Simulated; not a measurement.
# How much light PbSO₄ reflects

PbSO₄ in the orthorhombic space group Pnma; a = 14.123 Å, b = 5.217 Å and c = 4.710 Å. The run used PBEsol and spin–orbit coupling, for independent particles, on a mesh of 2 × 4 × 6 k-points with the bands interpolated in between, with Gaussian lines of 0.17 eV full width. The curve follows from the dielectric function for the field along the crystal's 14.12 Å period.

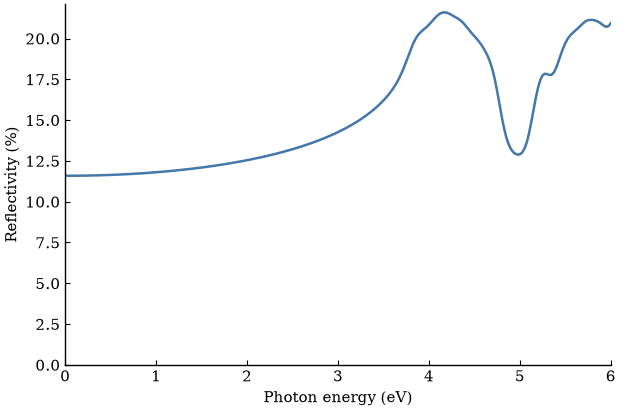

At normal incidence a surface in air reflects 12.5 % of light of 2.0 eV.

Excitons, which would raise the index near the gap, are left out. Local fields are left out too. PBEsol as a rule gives too small a gap, and with it too large a refractive index. The structure is taken as given: this run doesn't tell whether it is the form that the compound takes at room conditions.

Values given without a source come from calculations.

The run (SCF, optical response and bands, PBEsol, spin-orbit, PbSO4, 24 atoms, k-mesh 2×4×4, cutoff 420 eV, dense mesh 2×4×6) took 46 min on 8 threads of Arm Neoverse V1, shared host.
